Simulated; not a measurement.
# Al₃Os₂: projected density of states

Al₃Os₂ (space group I4/mmm, No. 139), a = 3.108 Å and c = 14.141 Å. Computed with LDA (a plane-wave cutoff of 420 eV and 16 × 16 × 16 k-points); the density of states was taken on 22 × 22 × 22 k-points. Zero is the Fermi level.

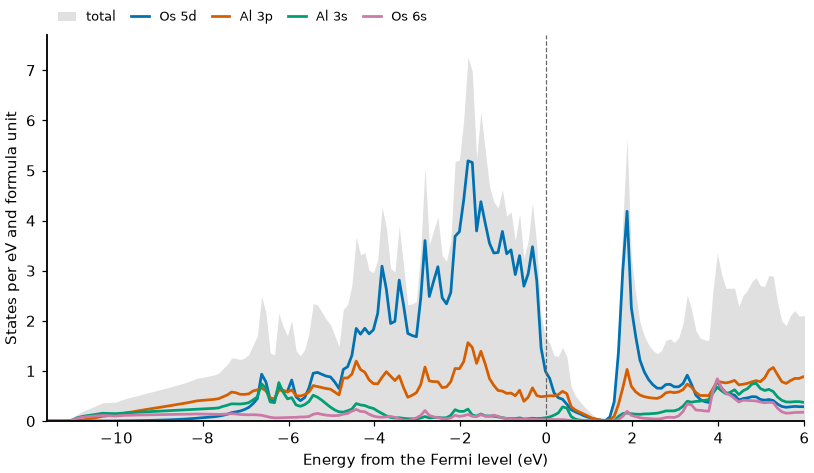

At the Fermi level lie 1.6 states per eV and formula unit, mostly Os 5d (66 %) with Al 3p (25 %). From the Fermi level filled states run without a break down to −11.0 eV; the lowest 1 eV of this range is a mix of Al 3s (43 %), Os 6s (33 %) and Al 3p (23 %). The tallest filled peak in the plot stands near −1.8 eV and is mostly Os 5d (72 %) with Al 3p (21 %). In the bands from −11.0 to 0 eV the Os 5d states hold 7.4 electrons per atom, on average at −2.5 eV.

Spin–orbit coupling is left out; with Os it would split and shift some states. Whether Al₃Os₂ takes this structure at room conditions isn't tested here.

Measured cost: 16 s on 4 threads of Intel Xeon Platinum 8488C (Sapphire Rapids), shared host (SCF, states at listed k-points, bands and DOS, LDA, Al3Os2, 5 atoms, k-mesh 16×16×16, cutoff 420 eV, dense mesh 22×22×22).
